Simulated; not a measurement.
# Neighbours in CaC₂, shell by shell

CaC₂, orthorhombic, space group Immm (No. 71); a = 3.733 Å, b = 4.844 Å and c = 5.261 Å. The picture shows the structure after relaxing cell and atoms with PBEsol.

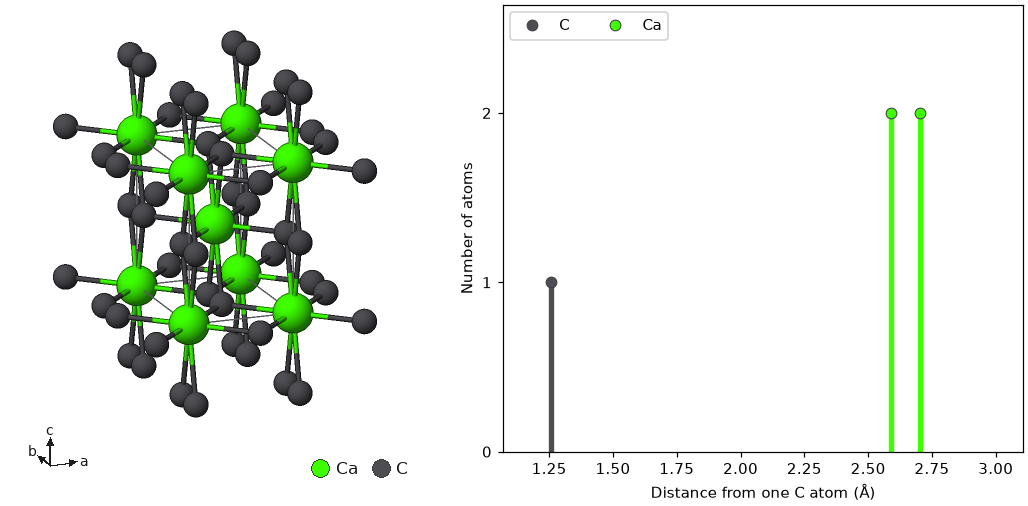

Counting outward from one C, the atoms come in shells: 1 C at 1.26 Å, 2 Ca at 2.59 Å and 2 Ca at 2.70 Å. These are the distances at which a pair distribution function of the crystal peaks. The nearest atoms are C themselves.

| distance (Å) | element | atoms |
| --- | --- | --- |
| 1.256 | C | 1 |
| 2.589 | Ca | 2 |
| 2.704 | Ca | 2 |

The structure is taken as given: this run doesn't tell whether it is the form that the compound takes at room conditions.

Run time: 2.7 s on 1 × NVIDIA GB200 (shared by up to 2 runs) with 16 threads of Arm Neoverse V2, shared host (cell relaxation, PBEsol, CaC2, 3 atoms, k-mesh 10×10×10, cutoff 420 eV).
